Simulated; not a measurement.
Run report: GdSn2, geometry relaxation (part 1 of 4)

The run: geometry relaxation of GdSn2 (slab, 12 atoms in the cell). Method and program: DFT PBE+U, scalar-relativistic, plane waves, PAW, Ueff = 6 eV on Gd f, spin-polarised.

The structure derives from a Materials Project entry. The input holds or restrains some coordinates. Forces given for the steps count only the free coordinates. It belongs to a series of runs on one base structure; here: clean slab, lower half held.

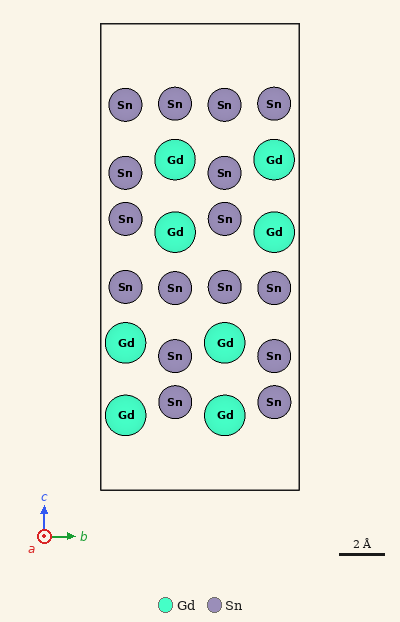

Fig. 1: The structure as given in the input (spheres-only view of the 1 × 2 repeat of the cell, with the vacuum cut short, along the a axis). An atom can appear more than once, as a periodic image.

## Input file
```yaml
crystal:
  lattice:
    - [4.381210785, 0.0, 0.0]
    - [0.0, 4.4814420241, 0.0]
    - [0.0, 0.0, 31.0919688068]
  atoms:
    - { symbol: Gd, position: [0.75, 0.2499996443, 0.2733824948], spin: 7.83 }
    - { symbol: Sn, position: [0.25, 0.750264863, 0.2926416577] }
    - { symbol: Sn, position: [0.75, 0.748652794, 0.3596299657] }
    - { symbol: Gd, position: [0.25, 0.2489180127, 0.3788891286], spin: 7.83 }
    - { symbol: Sn, position: [0.25, 0.7488111819, 0.4585042168] }
    - { symbol: Sn, position: [0.75, 0.249024132, 0.4601924559] }
    - { symbol: Gd, position: [0.75, 0.7489173013, 0.5398075441], spin: 7.83 }
    - { symbol: Sn, position: [0.25, 0.24918252, 0.559066707] }
    - { symbol: Sn, position: [0.75, 0.2475704509, 0.6260550151] }
    - { symbol: Gd, position: [0.25, 0.7478356696, 0.6453141779], spin: 7.83 }
    - { symbol: Sn, position: [0.25, 0.2477288389, 0.7249292662] }
    - { symbol: Sn, position: [0.75, 0.747941789, 0.7266175052] }
basis:
  ecutwfc: 420
kpoints:
  mp_grid: { grid: [6, 6, 1] }
hamiltonian:
  xc: pbe
  hubbard: { sites: [{ species: Gd, l: f, u_eff: 6.0 }] }
scf:
  occupations: { method: gaussian, width: 0.1 }
  lower_state_search: "off"
output:
  forces: true
  eigenvalues: true
  populations: true
  write_density: true
  write_potential: true
  elf: true
  volumetric_format: npy
magnetization:
  spin_polarized: true
relax:
  adjacent_minimum: "off"
  f_tol: 0.03
  max_steps: 70
  constraints: [{ sites: [0, 1, 2, 3, 4, 5] }]
efield:
  axis: 3
  dipole_correction: true
  ramp_width: 0.04
```

Run as:
```bash
dft run input.yaml --threads 8 --pin off --max-ram 14336MiB --backend cpu --events-out ev --progress --plain --runs-dir out
```

## The program's output
```
Gd: projections on atomic orbitals take those of the free atom [Kr 4d10] 4f7 5s2 5p6 5d1 6s2, of charge +0.00 (hamiltonian.pseudopotentials.projection_atoms); the dataset's partial waves leave at most 2.5e-4 of an orbital's norm unspanned inside its sphere
Sn: projections on atomic orbitals take those of the free atom [Kr] 4d10 5s2 5p2, of charge +0.00 (hamiltonian.pseudopotentials.projection_atoms); the dataset's partial waves leave at most 5.0e-6 of an orbital's norm unspanned inside its sphere
Engine: dft, aarch64-unknown-linux-gnu
Pseudopotentials: kind: paw
Pseudopotential: Gd, paw, valence charge 18, recommended cutoff 420 eV (normal), Gd.paw
Pseudopotential: Sn, paw, valence charge 14, recommended cutoff 420 eV (normal), Sn.paw
Functional definition: PBE
  parameter kappa = 0.804
  parameter beta = 0.06672455060314922
  exchange = pbe_x(kappa = kappa, mu = beta*pi^2/3)
  correlation = pbe_c(beta = beta)
Crystal: 12 atoms, lattice volume = 610.464 Å³
Basis set: ecut = 420 eV, 12027 PW (Γ), exchange–correlation on 60×60×432 points (8 copies of the dense FFT grid, shifted against one another)
Bands: 130, of which v1, the nominal top of the filled ones, is band 92 counted from 1 (91 counted from 0)
Symmetry: 2 space group operations
k-points: 16 of 36 (time reversal used)
Non-local potential: Gd, projectors of the file, l = 0: 3, l = 1: 2, l = 2: 2, l = 3: 3
Non-local potential: Sn, projectors of the file, l = 0: 2, l = 1: 2, l = 2: 2, l = 3: 2
PAW form: soft (Blöchl's): semilocal exchange-correlation on the pseudo side does not see the compensation charge
PAW one-centre angular grid: Gd, 590 points (default); XC on 64 Gauss nodes
PAW one-centre angular grid: Sn, 590 points (default); XC on 64 Gauss nodes
Initial density: superposition of atomic densities (neutral atoms: chi_scale 0, normalization atom)
Starting moments: Σ|m| = 31.32 μB on 4 of 12 sites
Initial wavefunctions: pseudopotential atomic-orbital guess
Functional: x = pbe(κ = 0.804, μ = 0.2195149727645171), c = pbe(β = 0.06672455060314922)
SCF iter   1: F=—  HF=-85518.448980 eV  |F-HF|=—  |Δ(HF+E_count)|=         —  Δρ=1.28e-1 (↑9.98e-2 ↓1.28e-1)  dr2=2.18e1  dr2_m=7.20e1  M=30.353 μB ∫|m|=31.101 μB  β_m=1.00  ethr=3.10e-3  p=-0.000 e·Å  D=-4.29e-9 V/Å  ΔV_dip=0.00 eV  dr2_dipole=5.91e-1  V_vac-E_F(+/−)=5.82/5.82 eV  ⟨swp⟩=8.4  Hψ=17989  notcnv=0  defer=3
efield: sawtooth ramp at fractional position 0.9800 (placed from the atoms, in the widest stretch of the axis that holds none; the zero of the levels goes with the place), width 0.0400; the density the first Hamiltonian is built on has a dipole p = -0.000 e·Å; the dipole correction subtracts the counter field D = -4.29e-9 V/Å, which shifts the + side's vacuum level by +0.00 eV against the − side's; the planar-averaged density in the ramp window peaks in size at 1.3e-8 e/Å³
preconditioner: auto → none  [metal: Δε(μ)=0.012 eV  Ē_g=17.457 eV  σ=0.100 eV  W_gap=0.07  n_scr=126 (ndim 8)  ℏωp=19.9 eV  f_vac=0.423  D(μ)=6.41/eV (n_scr^D=12)  sad-step TF]
SCF iter   2: F=—  HF=-85505.716699 eV  |F-HF|=—  |Δ(HF+E_count)|=    1.27e1  Δρ=1.91e-2 (↑6.93e-3 ↓1.91e-2)  dr2=1.58e1  dr2_m=5.29e-1  M=29.357 μB ∫|m|=30.218 μB  β_m=0.30  ethr=3.10e-3  p=-0.000 e·Å  D=-5.60e-7 V/Å  ΔV_dip=0.00 eV  dr2_dipole=6.91e-1  V_vac-E_F(+/−)=5.88/5.88 eV  ⟨swp⟩=2.9  Hψ=9092  notcnv=0  defer=542  κ⁻¹=1.0e0(r=1)
SCF iter   3: F=—  HF=-85578.141956 eV  |F-HF|=—  |Δ(HF+E_count)|=    7.24e1  Δρ=2.50e-1 (↑4.11e-2 ↓2.50e-1)  dr2=5.86e3  dr2_m=7.79e1  M=22.698 μB ∫|m|=23.026 μB  β_m=0.30  ethr=3.10e-3  p=-0.775 e·Å  D=-2.30e-1 V/Å  ΔV_dip=7.14 eV  dr2_dipole=3.83e3  V_vac-E_F(+/−)=6.52/-0.62 eV  ⟨swp⟩=11.0  Hψ=18236  notcnv=0  defer=596  κ⁻¹=8.9e-5(r=2)
SCF iter   4: F=—  HF=-85532.799970 eV  |F-HF|=—  |Δ(HF+E_count)|=    4.53e1  Δρ=5.61e-2 (↑5.61e-2 ↓4.55e-2)  dr2=5.61e2  dr2_m=5.18e-1  M=26.031 μB ∫|m|=26.449 μB  β_m=0.30  ethr=3.10e-3  p=0.256 e·Å  D=7.59e-2 V/Å  ΔV_dip=-2.36 eV  dr2_dipole=1.03e2  V_vac-E_F(+/−)=1.61/3.97 eV  ⟨swp⟩=5.9  Hψ=11734  notcnv=0  defer=612  κ⁻¹=3.4e-5(r=3)
SCF iter   5: F=—  HF=-85522.476350 eV  |F-HF|=—  |Δ(HF+E_count)|=    1.03e1  Δρ=6.10e-2 (↑5.33e-2 ↓6.10e-2)  dr2=6.77e0  dr2_m=1.82e1  M=28.800 μB ∫|m|=29.350 μB  β_m=0.30  ethr=3.10e-3  p=-0.068 e·Å  D=-2.00e-2 V/Å  ΔV_dip=0.62 eV  dr2_dipole=5.61e0  V_vac-E_F(+/−)=4.37/3.74 eV  ⟨swp⟩=6.2  Hψ=9597  notcnv=0  defer=596  κ⁻¹=2.9e-5(r=4)
SCF iter   6: F=—  HF=-85524.845316 eV  |F-HF|=—  |Δ(HF+E_count)|=    2.37e0  Δρ=4.37e-2 (↑3.84e-2 ↓4.37e-2)  dr2=6.45e0  dr2_m=9.36e0  M=28.912 μB ∫|m|=29.483 μB  β_m=0.30  ethr=3.10e-3  p=-0.175 e·Å  D=-5.17e-2 V/Å  ΔV_dip=1.61 eV  dr2_dipole=2.34e0  V_vac-E_F(+/−)=5.21/3.60 eV  ⟨swp⟩=4.9  Hψ=6848  notcnv=0  defer=580  κ⁻¹=2.3e-5(r=5)
SCF iter   7: F=—  HF=-85525.953278 eV  |F-HF|=—  |Δ(HF+E_count)|=    1.11e0  Δρ=3.16e-2 (↑2.70e-2 ↓3.16e-2)  dr2=2.00e0  dr2_m=4.78e0  M=28.869 μB ∫|m|=29.451 μB  β_m=0.30  ethr=3.10e-3  p=-0.137 e·Å  D=-4.06e-2 V/Å  ΔV_dip=1.26 eV  dr2_dipole=1.50e0  V_vac-E_F(+/−)=4.89/3.62 eV  ⟨swp⟩=4.7  Hψ=7647  notcnv=0  defer=583  κ⁻¹=5.9e-6(r=6)
SCF iter   8: F=—  HF=-85526.496861 eV  |F-HF|=—  |Δ(HF+E_count)|=   5.44e-1  Δρ=2.27e-2 (↑1.89e-2 ↓2.27e-2)  dr2=1.20e0  dr2_m=2.41e0  M=28.900 μB ∫|m|=29.485 μB  β_m=0.30  ethr=1.09e-3  p=-0.165 e·Å  D=-4.89e-2 V/Å  ΔV_dip=1.52 eV  dr2_dipole=5.40e-1  V_vac-E_F(+/−)=4.73/3.21 eV  ⟨swp⟩=5.0  Hψ=7002  notcnv=0  defer=612  κ⁻¹=3.3e-6(r=7)
SCF iter   9: F=—  HF=-85526.778684 eV  |F-HF|=—  |Δ(HF+E_count)|=   2.82e-1  Δρ=1.66e-2 (↑1.28e-2 ↓1.66e-2)  dr2=3.60e-1  dr2_m=1.20e0  M=28.929 μB ∫|m|=29.510 μB  β_m=1.00  ethr=6.53e-4  p=-0.192 e·Å  D=-5.70e-2 V/Å  ΔV_dip=1.77 eV  dr2_dipole=2.14e-1  V_vac-E_F(+/−)=4.61/2.84 eV  ⟨swp⟩=4.9  Hψ=7000  notcnv=0  defer=569  κ⁻¹=7.7e-7(r=8)
SCF iter  10: F=—  HF=-85526.765242 eV  |F-HF|=—  |Δ(HF+E_count)|=   1.34e-2  Δρ=2.12e-3 (↑7.70e-4 ↓2.12e-3)  dr2=1.94e-1  dr2_m=3.84e-3  M=28.965 μB ∫|m|=29.561 μB  β_m=0.30  ethr=1.96e-4  p=-0.193 e·Å  D=-5.71e-2 V/Å  ΔV_dip=1.78 eV  dr2_dipole=1.08e-1  V_vac-E_F(+/−)=4.59/2.81 eV  ⟨swp⟩=2.5  Hψ=7442  notcnv=0  defer=554  κ⁻¹=2.0e-7(r=8)
SCF iter  11: F=—  HF=-85526.916131 eV  |F-HF|=—  |Δ(HF+E_count)|=   1.51e-1  Δρ=1.50e-3 (↑5.31e-4 ↓1.50e-3)  dr2=1.20e-1  dr2_m=1.84e-3  M=28.964 μB ∫|m|=29.563 μB  β_m=1.20  ethr=1.05e-4  p=-0.195 e·Å  D=-5.78e-2 V/Å  ΔV_dip=1.80 eV  dr2_dipole=7.98e-2  V_vac-E_F(+/−)=4.54/2.74 eV  ⟨swp⟩=2.2  Hψ=5915  notcnv=0  defer=554
Mixer restart at iter 11: flushing history
spin-set hold released at iteration 11 (site moments contracting): the magnetisation degrees of freedom join the quasi-Newton model from the next iteration; the mixer history was flushed
SCF iter  12: F=—  HF=-85529.319637 eV  |F-HF|=—  |Δ(HF+E_count)|=    2.40e0  Δρ=1.08e-2 (↑1.08e-2 ↓6.84e-3)  dr2=2.06e2  dr2_m=3.64e-2  M=29.627 μB ∫|m|=30.050 μB  β_m=1.20  ethr=6.53e-5  p=-0.415 e·Å  D=-1.23e-1 V/Å  ΔV_dip=3.83 eV  dr2_dipole=1.95e2  V_vac-E_F(+/−)=5.41/1.59 eV  ⟨swp⟩=7.5  Hψ=15085  notcnv=0  defer=591  κ⁻¹=1.0e0(r=1)
SCF iter  13: F=—  HF=-85527.006682 eV  |F-HF|=—  |Δ(HF+E_count)|=    2.31e0  Δρ=9.38e-4 (↑9.05e-4 ↓9.38e-4)  dr2=1.16e0  dr2_m=1.31e-4  M=28.932 μB ∫|m|=29.558 μB  β_m=1.20  ethr=6.53e-5  p=-0.196 e·Å  D=-5.80e-2 V/Å  ΔV_dip=1.80 eV  dr2_dipole=3.35e-1  V_vac-E_F(+/−)=4.42/2.62 eV  ⟨swp⟩=5.7  Hψ=8320  notcnv=0  defer=574  κ⁻¹=6.8e-4(r=2)
SCF iter  14: F=—  HF=-85526.988740 eV  |F-HF|=—  |Δ(HF+E_count)|=   1.79e-2  Δρ=4.97e-4 (↑4.41e-4 ↓4.97e-4)  dr2=7.72e-2  dr2_m=6.15e-5  M=29.006 μB ∫|m|=29.607 μB  β_m=1.20  ethr=6.53e-5  p=-0.202 e·Å  D=-6.00e-2 V/Å  ΔV_dip=1.86 eV  dr2_dipole=1.03e-3  V_vac-E_F(+/−)=4.57/2.71 eV  ⟨swp⟩=3.8  Hψ=5967  notcnv=0  defer=552  κ⁻¹=1.2e-5(r=3)
SCF iter  15: F=—  HF=-85527.034480 eV  |F-HF|=—  |Δ(HF+E_count)|=   4.57e-2  Δρ=3.97e-4 (↑3.97e-4 ↓3.67e-4)  dr2=5.56e-2  dr2_m=2.31e-5  M=29.004 μB ∫|m|=29.606 μB  β_m=1.20  ethr=4.19e-5  p=-0.196 e·Å  D=-5.81e-2 V/Å  ΔV_dip=1.81 eV  dr2_dipole=7.06e-4  V_vac-E_F(+/−)=4.49/2.69 eV  ⟨swp⟩=4.4  Hψ=6153  notcnv=0  defer=547  κ⁻¹=7.8e-6(r=4)
SCF iter  16: F=—  HF=-85527.052296 eV  |F-HF|=—  |Δ(HF+E_count)|=   1.78e-2  Δρ=1.81e-4 (↑1.65e-4 ↓1.81e-4)  dr2=2.66e-3  dr2_m=1.07e-5  M=29.022 μB ∫|m|=29.626 μB  β_m=1.20  ethr=3.02e-5  p=-0.208 e·Å  D=-6.16e-2 V/Å  ΔV_dip=1.92 eV  dr2_dipole=6.03e-5  V_vac-E_F(+/−)=4.53/2.62 eV  ⟨swp⟩=3.2  Hψ=5054  notcnv=0  defer=541  κ⁻¹=3.2e-6(r=5)
SCF iter  17: F=—  HF=-85527.065601 eV  |F-HF|=—  |Δ(HF+E_count)|=   1.33e-2  Δρ=1.14e-4 (↑1.07e-4 ↓1.14e-4)  dr2=2.49e-3  dr2_m=5.79e-6  M=29.025 μB ∫|m|=29.630 μB  β_m=1.20  ethr=1.44e-6  p=-0.208 e·Å  D=-6.17e-2 V/Å  ΔV_dip=1.92 eV  dr2_dipole=3.43e-5  V_vac-E_F(+/−)=4.50/2.58 eV  ⟨swp⟩=2.5  Hψ=8099  notcnv=0  defer=534  κ⁻¹=2.3e-6(r=6)
SCF iter  18: F=—  HF=-85527.067344 eV  |F-HF|=—  |Δ(HF+E_count)|=   1.74e-3  Δρ=4.88e-5 (↑3.64e-5 ↓4.88e-5)  dr2=1.22e-4  dr2_m=1.97e-6  M=29.031 μB ∫|m|=29.635 μB  β_m=1.20  ethr=1.35e-6  p=-0.211 e·Å  D=-6.24e-2 V/Å  ΔV_dip=1.94 eV  dr2_dipole=5.62e-5  V_vac-E_F(+/−)=4.51/2.57 eV  ⟨swp⟩=2.6  Hψ=7182  notcnv=0  defer=525  κ⁻¹=2.1e-7(r=7)
SCF iter  19: F=—  HF=-85527.067425 eV  |F-HF|=—  |Δ(HF+E_count)|=   8.10e-5  Δρ=2.16e-5 (↑2.11e-5 ↓2.16e-5)  dr2=1.41e-5  dr2_m=2.87e-7  M=29.028 μB ∫|m|=29.632 μB  β_m=1.20  ethr=1.22e-8  p=-0.210 e·Å  D=-6.23e-2 V/Å  ΔV_dip=1.94 eV  dr2_dipole=5.91e-7  V_vac-E_F(+/−)=4.51/2.57 eV  ⟨swp⟩=24.3  Hψ=50855  notcnv=0  κ⁻¹=4.9e-8(r=8)
SCF iter  20: F=—  HF=-85527.067423 eV  |F-HF|=—  |Δ(HF+E_count)|=   2.65e-6  Δρ=1.19e-5 (↑1.19e-5 ↓1.12e-5)  dr2=1.18e-5  dr2_m=6.38e-8  M=29.027 μB ∫|m|=29.631 μB  β_m=1.20  ethr=7.64e-9  p=-0.210 e·Å  D=-6.23e-2 V/Å  ΔV_dip=1.94 eV  dr2_dipole=9.16e-6  V_vac-E_F(+/−)=4.51/2.57 eV  ⟨swp⟩=14.7  Hψ=41226  notcnv=0  κ⁻¹=1.1e-8(r=8)
SCF iter  21: F=-85527.067414 eV  HF=-85527.067420 eV  |F-HF|=5.03e-6  |Δ(HF+E_count)|=   3.04e-6  Δρ=6.39e-6 (↑6.39e-6 ↓6.35e-6)  dr2=2.20e-6  dr2_m=6.61e-9  M=29.026 μB ∫|m|=29.630 μB  ethr=6.42e-9  p=-0.210 e·Å  D=-6.23e-2 V/Å  ΔV_dip=1.94 eV  dr2_dipole=1.76e-6  V_vac-E_F(+/−)=4.51/2.57 eV  ⟨swp⟩=12.9  Hψ=33096  notcnv=0
SCF 1 converged in 21 iterations: F = -85527.067414 eV  dr2 = 2.20e-6
  greatest PAW one-centre occupation: 0.998 electrons in one spin orbital (limit 2), on the Gd atom at site 9 (counted from 0), in its partial waves of l = 0
relax step   1: F+E_penalty+E_count = -85527.06741449 eV  Δ(F+E_penalty+E_count) = +0.000e0 eV  max|allowed force component| = 2.683e-1 eV/Å  Δτ_max = 0.0000 Å  (21 SCF iters, dr2 threshold 2.25e-5 eV, accepted)
Initial density: handed on by an earlier stage of this run
Starting moments: Σ|m| = 31.32 μB on 4 of 12 sites; this step starts from the density that it was given
Initial wavefunctions: those handed on with the density
iter 1 solved again at ethr=3.66e-5 eV; its pass at ethr=3.10e-3 eV (dr2=6.74e-2 eV) is discarded
```

The PBE+U relaxation behind this (12 atoms in its input) took 10 min on 8 threads of Arm Neoverse N1, with a peak memory of 4.3 GiB. The host was shared, and the program was a development build.
